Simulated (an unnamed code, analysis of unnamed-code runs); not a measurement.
## V_Br (site 2) (+1) in a 60-atom cell of Li6MgBr8 (Fm-3m)

One charge state (+1) of a vacancy in Li6MgBr8 (Fm-3m), run in a cell of 60 host atoms with 1 Br taken out.

Method: plane-wave PAW DFT, PBEsol; relaxation and single points of a defect supercell at fixed charge in a uniform background, in the unnamed code.

## Step 1: The starting structure

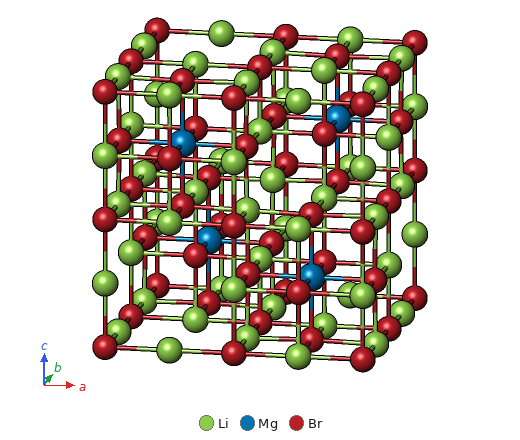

Start, viewed slightly off an axis; lithium green, magnesium blue, bromine red. Some periodic images of atoms are drawn too.

The cell holds 59 atoms: 24 Li, 4 Mg and 31 Br. Cell: a = 10.847 Å, b = 10.847 Å, c = 10.847 Å, α = 90.0°, β = 90.0°, γ = 90.0°. It derives from Li6MgBr8 (space group Fm-3m). Nearest the centre at fractional (0.250, 0.250, 0.750): Li21 at 2.71 Å, Li2 at 2.71 Å, Li13 at 2.71 Å, Li7 at 2.71 Å, Li17 at 2.71 Å, Li9 at 2.71 Å, Br54 at 3.84 Å, Br53 at 3.84 Å. The cell carries charge +1.

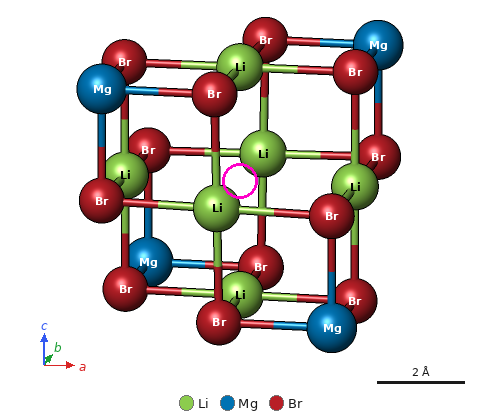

The atoms within 5 Å of the centre. A ring marks the centre wherever it is empty.

Known beforehand: the electronic dielectric constant, 3.52, and the static one, 11.03, from a response run on this crystal (DFPT, PBEsol) at that run's own cell.

The cell's shortest repeat is 10.8 Å.

## Step 2: Relaxing the atoms, PBEsol

Each atom starts 0.08 Å or so off its site in a random direction: a symmetric start keeps its symmetry, and would miss off-centre moves and Jahn–Teller distortions. Forces are taken at the zone centre alone. The cell holds 1 electron fewer than the neutral one, with a uniform background that keeps it neutral on the whole.

Contents of qp1.relax_smeared/input.yaml:

```yaml
crystal:
  lattice:
    - [10.84714592, 0.0, 0.0]
    - [0.0, 10.84714592, 0.0]
    - [0.0, 0.0, 10.84714592]
  atoms:
    - { symbol: Li, position: [0.25, 0.0, 0.25] }
    - { symbol: Li, position: [0.25, 0.5, 0.75] }
    - { symbol: Li, position: [0.75, 0.0, 0.75] }
    - { symbol: Li, position: [0.75, 0.5, 0.25] }
    - { symbol: Li, position: [0.0, 0.25, 0.25] }
    - { symbol: Li, position: [0.0, 0.75, 0.75] }
    - { symbol: Li, position: [0.5, 0.25, 0.75] }
    - { symbol: Li, position: [0.5, 0.75, 0.25] }
    - { symbol: Li, position: [0.0, 0.25, 0.75] }
    - { symbol: Li, position: [0.0, 0.75, 0.25] }
    - { symbol: Li, position: [0.5, 0.25, 0.25] }
    - { symbol: Li, position: [0.5, 0.75, 0.75] }
    - { symbol: Li, position: [0.25, 0.0, 0.75] }
    - { symbol: Li, position: [0.25, 0.5, 0.25] }
    - { symbol: Li, position: [0.75, 0.0, 0.25] }
    - { symbol: Li, position: [0.75, 0.5, 0.75] }
    - { symbol: Li, position: [0.25, 0.25, 0.0] }
    - { symbol: Li, position: [0.25, 0.75, 0.5] }
    - { symbol: Li, position: [0.75, 0.25, 0.5] }
    - { symbol: Li, position: [0.75, 0.75, 0.0] }
    - { symbol: Li, position: [0.25, 0.25, 0.5] }
    - { symbol: Li, position: [0.25, 0.75, 0.0] }
    - { symbol: Li, position: [0.75, 0.25, 0.0] }
    - { symbol: Li, position: [0.75, 0.75, 0.5] }
    - { symbol: Mg, position: [0.0, 0.0, 0.0] }
    - { symbol: Mg, position: [0.0, 0.5, 0.5] }
    - { symbol: Mg, position: [0.5, 0.0, 0.5] }
    - { symbol: Mg, position: [0.5, 0.5, 0.0] }
    - { symbol: Br, position: [0.25, 0.25, 0.25] }
    - { symbol: Br, position: [0.25, 0.75, 0.75] }
    - { symbol: Br, position: [0.75, 0.25, 0.75] }
    - { symbol: Br, position: [0.75, 0.75, 0.25] }
    - { symbol: Br, position: [0.25, 0.25, 0.75] }
    - { symbol: Br, position: [0.25, 0.75, 0.25] }
    - { symbol: Br, position: [0.75, 0.25, 0.25] }
    - { symbol: Br, position: [0.75, 0.75, 0.75] }
    - { symbol: Br, position: [0.0, 0.24494824, 0.0] }
    - { symbol: Br, position: [0.0, 0.74494824, 0.5] }
    - { symbol: Br, position: [0.5, 0.24494824, 0.5] }
    - { symbol: Br, position: [0.5, 0.74494824, 0.0] }
    - { symbol: Br, position: [0.25505176, 0.0, 0.5] }
    - { symbol: Br, position: [0.25505176, 0.5, 0.0] }
    - { symbol: Br, position: [0.75505176, 0.0, 0.0] }
    - { symbol: Br, position: [0.75505176, 0.5, 0.5] }
    - { symbol: Br, position: [0.24494824, 0.0, 0.0] }
    - { symbol: Br, position: [0.24494824, 0.5, 0.5] }
    - { symbol: Br, position: [0.74494824, 0.0, 0.5] }
    - { symbol: Br, position: [0.74494824, 0.5, 0.0] }
    - { symbol: Br, position: [0.0, 0.0, 0.75505176] }
    - { symbol: Br, position: [0.0, 0.5, 0.25505176] }
    - { symbol: Br, position: [0.5, 0.0, 0.25505176] }
    - { symbol: Br, position: [0.5, 0.5, 0.75505176] }
    - { symbol: Br, position: [0.0, 0.0, 0.24494824] }
    - { symbol: Br, position: [0.0, 0.5, 0.74494824] }
    - { symbol: Br, position: [0.5, 0.0, 0.74494824] }
    - { symbol: Br, position: [0.5, 0.5, 0.24494824] }
    - { symbol: Br, position: [0.0, 0.25505176, 0.5] }
    - { symbol: Br, position: [0.0, 0.75505176, 0.0] }
    - { symbol: Br, position: [0.5, 0.25505176, 0.0] }
    - { symbol: Br, position: [0.5, 0.75505176, 0.5] }
  supercell: [1, 1, 1]
  defects: [{ vacancy: 32 }]
total_charge: 1
basis:
  ecutwfc: 340
  xc_grid: 2
hamiltonian:
  xc: pbesol
kpoints:
  mp_grid: { grid: [1, 1, 1] }
scf:
  occupations: { method: fermi_dirac, width: 0.01 }
  max_iter: 100
output:
  forces: true
  charged_corrections: { epsilon: 3.52, static_epsilon: 11.03 }
relax:
  f_tol: 0.01
  max_steps: 80
  random_displacement: { amplitude: 0.08, seed: 7 }
checkpoint:
  write: "../qp1.relax_smeared.run"
  compress: false
  write_wavefunctions: true
  write_every: 100000
```

Command:

```console
> dft run input.yaml --threads 4 --pin off --max-ram 7536MiB --backend cpu --events-out ev --progress --plain --runs-dir out
```

Numbers of over 12 decimals in the logs are rounded to 6 here.

Log:

```text
[... repeated set-up lines and file paths are left out, and long positions are rounded to six places ...]
Warning: basis.ecutwfc = 340 eV is below the records' recommended 420 eV, and the density's cutoff is lower with it unless basis.ecutrho_ratio is high enough to keep the records' density cutoff: compare with a run at a higher cutoff
Engine: dft, x86_64-unknown-linux-gnu
Pseudopotentials: kind: paw
Pseudopotential: Li, paw, valence charge 3, recommended cutoff 420 eV (normal), Li.paw
Pseudopotential: Mg, paw, valence charge 10, recommended cutoff 420 eV (normal), Mg.paw
Pseudopotential: Br, paw, valence charge 7, recommended cutoff 420 eV (normal), Br.paw
Functional definition: PBEsol
  exchange = pbesol_x
  correlation = pbesol_c
Crystal: 59 atoms, lattice volume = 1276.281 Å³
Basis set: ecut = 340 eV, 18037 PW (Γ), exchange–correlation on 144×144×144 points (8 copies of the dense FFT grid, shifted against one another)
Bands: 223, of which v1, the nominal top of the filled ones, is band 164 counted from 1 (163 counted from 0)
Symmetry: 1 space group operations
k-points: 1
Non-local potential: Li, projectors of the file, l = 0: 3, l = 1: 2, l = 2: 1
Non-local potential: Mg, projectors of the file, l = 0: 3, l = 1: 2, l = 2: 1
Non-local potential: Br, projectors of the file, l = 0: 2, l = 1: 2, l = 2: 2
PAW form: soft (Blöchl's): semilocal exchange-correlation on the pseudo side does not see the compensation charge
PAW frozen core: Mg, regenerated for the run's functional, and the local potential with it (the file was generated under x = pbe(κ = 0.804, μ = 0.219515), c = pbe(β = 0.066725))
PAW frozen core: Br, regenerated for the run's functional, and the local potential with it (the file was generated under x = pbe(κ = 0.804, μ = 0.219515), c = pbe(β = 0.066725))
PAW one-centre angular grid: Li, 110 points (default); XC on 64 Gauss nodes
PAW one-centre angular grid: Mg, 110 points (default); XC on 64 Gauss nodes
PAW one-centre angular grid: Br, 110 points (default); XC on 64 Gauss nodes
Initial density: superposition of atomic densities (neutral atoms scaled as one to the charged cell's electrons: chi_scale 0, normalization atom), corrected by the library's trained network
Initial wavefunctions: pseudopotential atomic-orbital guess
Functional: x = pbesol(κ = 0.804, μ = 0.123457), c = pbesol(β = 0.046)
SCF iter   1: F=—  HF=-97444.161804 eV  |F-HF|=—  |Δ(HF+E_count)|=         —  Δρ=2.37e-3  dr2=2.79e-1  ethr=1.77e-3  ⟨swp⟩=8.0  Hψ=1019  notcnv=0  defer=46
preconditioner: auto → Resta (q_TF=auto, 2.175 Å⁻¹)  ε∞=2.9  [insulator: Δε(μ)=3.265 eV  Ē_g=11.768 eV  σ=0.010 eV  W_gap=1.00  n_scr=250 (ndim 8)  ℏωp=16.4 eV  f_vac=0.015  D(μ)=0.00/eV (n_scr^D=0)  ε∞_Penn≈2.9]
SCF iter   2: F=—  HF=-97444.097816 eV  |F-HF|=—  |Δ(HF+E_count)|=   6.40e-2  Δρ=1.25e-3  dr2=7.00e-2  ethr=8.51e-5  ⟨swp⟩=3.0  Hψ=330  notcnv=0  defer=53
SCF iter   3: F=—  HF=-97444.086323 eV  |F-HF|=—  |Δ(HF+E_count)|=   1.15e-2  Δρ=3.90e-4  dr2=6.63e-3  ethr=2.13e-5  ⟨swp⟩=4.0  Hψ=275  notcnv=0  defer=53
SCF iter   4: F=—  HF=-97444.090525 eV  |F-HF|=—  |Δ(HF+E_count)|=   4.20e-3  Δρ=1.39e-4  dr2=6.58e-4  ethr=2.02e-6  ⟨swp⟩=3.0  Hψ=282  notcnv=0  defer=53
SCF iter   5: F=—  HF=-97444.093723 eV  |F-HF|=—  |Δ(HF+E_count)|=   3.20e-3  Δρ=5.28e-5  dr2=8.45e-5  ethr=2.00e-7  ⟨swp⟩=3.0  Hψ=394  notcnv=0  defer=53
SCF iter   6: F=—  HF=-97444.093916 eV  |F-HF|=—  |Δ(HF+E_count)|=   1.93e-4  Δρ=1.35e-5  dr2=4.82e-6  ethr=2.58e-8  ⟨swp⟩=3.0  Hψ=337  notcnv=0  defer=53
SCF iter   7: F=-97444.093934 eV  HF=-97444.093934 eV  |F-HF|=5.43e-7  |Δ(HF+E_count)|=   1.76e-5  Δρ=3.34e-6  dr2=2.82e-7  ethr=7.62e-10  ⟨swp⟩=5.0  Hψ=671  notcnv=0
SCF 1 converged in 7 iterations: F = -97444.093934 eV  dr2 = 2.82e-7
  greatest PAW one-centre occupation: 1.000 electrons in one spin orbital (limit 2), on the Mg atom at site 27 (counted from 0), in its partial waves of l = 0
relax step   1: F+E_penalty+E_count = -97444.09393426 eV  Δ(F+E_penalty+E_count) = +0.000e0 eV  max|allowed force component| = 6.710e-1 eV/Å  Δτ_max = 0.0000 Å  (7 SCF iters, dr2 threshold 2.50e-6 eV, accepted)
[... the SCF cycles and remarks between the steps are left out from here to the last step ...]
relax step   2: F+E_penalty+E_count = -97445.10040385 eV  Δ(F+E_penalty+E_count) = -1.006e0 eV  max|allowed force component| = 2.315e-1 eV/Å  Δτ_max = 0.1950 Å  (6 SCF iters, dr2 threshold 2.81e-5 eV, accepted)
relax step   3: F+E_penalty+E_count = -97445.22914419 eV  Δ(F+E_penalty+E_count) = -1.287e-1 eV  max|allowed force component| = 1.775e-2 eV/Å  Δτ_max = 0.1037 Å  (5 SCF iters, dr2 threshold 3.35e-6 eV, accepted)
SCF iter   1: F=—  HF=-97445.226655 eV  |F-HF|=—  |Δ(HF+E_count)|=         —  Δρ=7.12e-4  dr2=4.46e-3  ethr=1.03e-5  ⟨swp⟩=6.0  Hψ=598  notcnv=0  defer=53
SCF iter   2: F=—  HF=-97445.225862 eV  |F-HF|=—  |Δ(HF+E_count)|=   7.93e-4  Δρ=3.55e-4  dr2=9.91e-4  ethr=1.36e-6  ⟨swp⟩=2.0  Hψ=395  notcnv=0  defer=53
SCF iter   3: F=—  HF=-97445.225730 eV  |F-HF|=—  |Δ(HF+E_count)|=   1.31e-4  Δρ=3.22e-5  dr2=1.41e-5  ethr=3.02e-7  ⟨swp⟩=2.0  Hψ=334  notcnv=0  defer=53
SCF iter   4: F=—  HF=-97445.230487 eV  |F-HF|=—  |Δ(HF+E_count)|=   4.76e-3  Δρ=1.07e-5  dr2=1.38e-6  ethr=4.30e-9  ⟨swp⟩=2.0  Hψ=334  notcnv=0  defer=53
SCF iter   5: F=-97445.230488 eV  HF=-97445.230488 eV  |F-HF|=4.48e-9  |Δ(HF+E_count)|=   7.84e-7  Δρ=2.02e-6  dr2=8.28e-8  ethr=3.05e-11  ⟨swp⟩=3.0  Hψ=861  notcnv=0
SCF 4 converged in 5 iterations: F = -97445.230488 eV  dr2 = 8.28e-8
relax step   4: F+E_penalty+E_count = -97445.23048812 eV  Δ(F+E_penalty+E_count) = -1.344e-3 eV  max|allowed force component| = 1.524e-3 eV/Å  Δτ_max = 0.0111 Å  (5 SCF iters, accepted)
NSCF: frozen V_eff on 1 k-points
the band table was solved once a step of the walk had ended and its energy, with any forces and stress, was formed, with the checks that follow a solve (1191 applications of the Hamiltonian). They found nothing against the state; [...]
SCF converged after 5 iterations
Free energy (F): -97445.230488 eV
Harris-Foulkes:  -97445.230488 eV  (|F-HF|=4.48e-9)
Internal energy: -97445.230488 eV  (E = F + TS)
E sigma→0 (E₀):  -97445.230488 eV
Fermi energy:    4.391599 eV
--- Per-component energies (eV) ---
  E_band       = -4015.074679
  E_kinetic    = 4979.070855
  E_local      = -17404.296815  (includes V_loc(G=0)·N_el)
  E_nonlocal   = 1777.773926
  E_hartree    = 5552.918918
  E_xc         = -8494.095983
  E_vxc        = -3720.387645  (∫ρ·V_xc dr)
  E_paw        = -69884.578507  (= ΣΔE_a)
  E_vpaw       = -753.074258  (= ΣTr[D̂ρ^β])
  E_aug_tail   = 0.000905  (compensation charges beyond the density's cutoff)
  E_ewald      = -13975.119617
  E_core_change = 3.095829  (= ΣΔE_core)
  E_smearing   = -0.000000  (= −TS)
  E_closure    = -0.000000  (closes the sum)
  E_deformation_potential = 10.546683  (in the stress; not in F)
  Σ components = -97445.230488   (vs F -97445.230488, Δ=0.00e0)
--- Forces (eV/Å), atoms counted from 1 ---
  atom   1  Li     0.00005303    -0.00006800     0.00077384
  atom   2  Li    -0.00015278     0.00007181     0.00014555
  [... 4 atoms left out ...]
  atom   7  Li     0.00020868    -0.00018089    -0.00039705
  [... 1 atom left out ...]
  atom   9  Li     0.00031820    -0.00095521    -0.00084688
  [... 3 atoms left out ...]
  atom  13  Li     0.00045725    -0.00045140     0.00033833
  [... 3 atoms left out ...]
  atom  17  Li    -0.00071190     0.00051925    -0.00017573
  [... 3 atoms left out ...]
  atom  21  Li     0.00011704     0.00101722     0.00046852
  [... 22 atoms left out ...]
  atom  44  Br     0.00057074     0.00049527    -0.00061826
  [... 6 atoms left out ...]
  atom  51  Br    -0.00077980    -0.00042232    -0.00070395
  [... 1 atom left out ...]
  atom  53  Br     0.00078773    -0.00092582     0.00024117
  atom  54  Br    -0.00085134     0.00103824    -0.00014252
  [... 5 atoms left out ...]
  max |Σ_I F_I| component: 9.06e-5 eV/Å
--- Charged-cell corrections in eV (Makov–Payne, q = +1.000 e, ε = 11.030) ---
  F (periodic)     = -97445.230488  (uncorrected; the corrections below are reported, never added to it)
  E_corr1          = +0.170740  (monopole, q²α_M/2εL)
  F Makov-Payne    = -97445.059748  (F + E_corr1; no measured alignment; for a localised charge, not one spread in a band: unchecked)
  no potential alignment in this run, which stands beside a crystal: run the host's input off dft write-host-input, and read the two finished runs by dft place-levels (neither reads a slab, a wire or a sheet, whose cell leaves a vacuum)
--- Band table (eV) ---
  k-point 0: bands = ["-71.4472", "-71.4469", "-71.4468", "-71.4467", [... 215 left out ...] "10.7022", "10.7921", "10.7922", "10.9806"]
--- Relaxed structure (4 steps of the walk, 4 accepted, 0 SCFs on fresh bases) ---
  F+E_penalty+E_count = -97445.23048812 eV   max|allowed force component| = 1.524e-3 eV/Å
  atoms:
    - { symbol: Li, position: [0.250609, -0.003765, 0.249534] }
    - { symbol: Li, position: [0.250583, 0.520561, 0.749686] }
    [... 4 atoms left out ...]
    - { symbol: Li, position: [0.522206, 0.248937, 0.749767] }
    [... 1 atom left out ...]
    - { symbol: Li, position: [-0.021030, 0.249167, 0.749785] }
    [... 3 atoms left out ...]
    - { symbol: Li, position: [0.250514, -0.022642, 0.749600] }
    [... 3 atoms left out ...]
    - { symbol: Li, position: [0.250766, 0.248852, 0.021330] }
    [... 3 atoms left out ...]
    - { symbol: Li, position: [0.250566, 0.248798, 0.478084] }
    [... 22 atoms left out ...]
    - { symbol: Br, position: [0.247277, 0.004419, -0.005809] }
    [... 6 atoms left out ...]
    - { symbol: Br, position: [0.495150, 0.493481, 0.752998] }
    [... 1 atom left out ...]
    - { symbol: Br, position: [0.005998, 0.493620, 0.746362] }
    - { symbol: Br, position: [0.495140, 0.004360, 0.746366] }
    [... 5 atoms left out ...]
```

Run time: 13 s. Hardware: 4 threads of Intel Xeon 6975P-C (Granite Rapids), shared host; peak memory 1.1 GiB.

The steps of the relaxation:

| step | energy less that of the first step (eV) | largest force component (eV/Å) |
| --- | --- | --- |
| 1 | 0.0000 | 0.6710 |
| 2 | -1.0065 | 0.2315 |
| 3 | -1.1352 | 0.0178 |
| 4 | -1.1366 | 0.0015 |

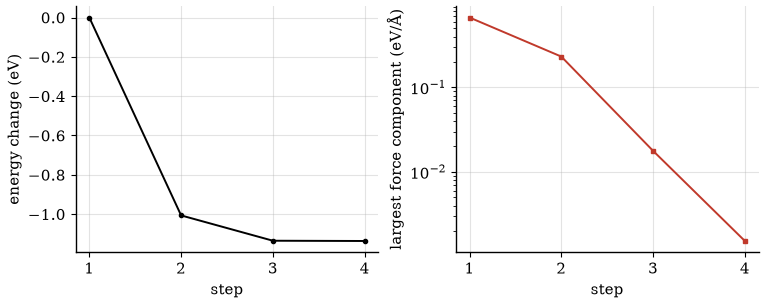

Energy and largest force along the relaxation.

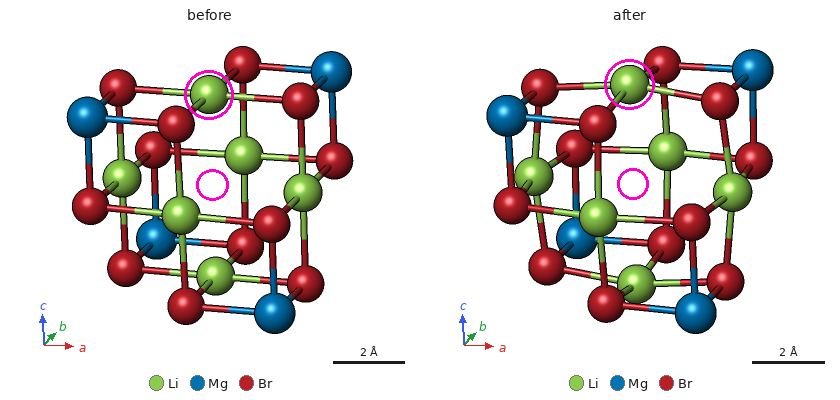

Before and after: the atoms that start within 5 Å of the centre. Li17, which moves most, is ringed if it is among them. A ring with no atom in it marks the empty centre.

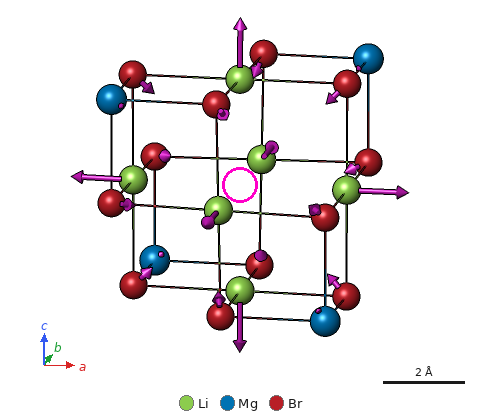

Displacements in the relaxation from the typed sites near the centre, exaggerated, the mean shift taken out; the longest in the cell stands for 0.24 Å. A ring marks the centre wherever it is empty.

The atoms that moved most (Å, from the sites as typed, ahead of the random displacement, the mean shift of all atoms taken out):

| atom | dx | dy | dz | length |
| --- | --- | --- | --- | --- |
| Li17 | 0.002 | -0.001 | 0.235 | 0.235 |
| Li9 | -0.235 | 0.002 | 0.001 | 0.235 |
| Li13 | -0.001 | -0.234 | -0.001 | 0.235 |
| Li7 | 0.234 | 0.000 | 0.001 | 0.234 |
| Li2 | 0.000 | 0.234 | 0.000 | 0.234 |
| Li21 | 0.000 | -0.002 | -0.234 | 0.234 |
| Br38 | -0.060 | 0.018 | 0.060 | 0.087 |
| Br41 | -0.019 | -0.061 | -0.059 | 0.087 |

The largest force component ends at 0.0015 eV/Å, within the tolerance of 0.01 eV/Å. The energy fell by 1.14 eV, counted from the randomly displaced start.

The atoms nearest to the centre after the run:

| atom | distance (Å) |
| --- | --- |
| Li2 | 2.935 |
| Li9 | 2.940 |
| Li17 | 2.943 |
| Li21 | 2.950 |
| Li7 | 2.953 |
| Li13 | 2.957 |
| Br41 | 3.740 |
| Br53 | 3.740 |
| Br36 | 3.745 |
| Br45 | 3.746 |
| Br51 | 3.748 |
| Br56 | 3.749 |
| Br48 | 3.754 |
| Br58 | 3.755 |
| Br44 | 3.757 |
| Br38 | 3.758 |

[end of part 1 of 2]

[Logs are printed without paths, hosts, clocks, repeated set-up lines and the standing remarks that a program may print on its own settings, such as how far it seeks lower states.]

[Hosts, paths, dates, database ids (printed as entryN), source tags and the programs' standing remarks are cut or masked in the printed files.]

[A defect's name tells the site on which it was built; relaxed atoms can leave that site.]

[For some hosts the program warned that the k-mesh of the response run may be too coarse for force constants and the static dielectric constant; such warnings are not shown here.]
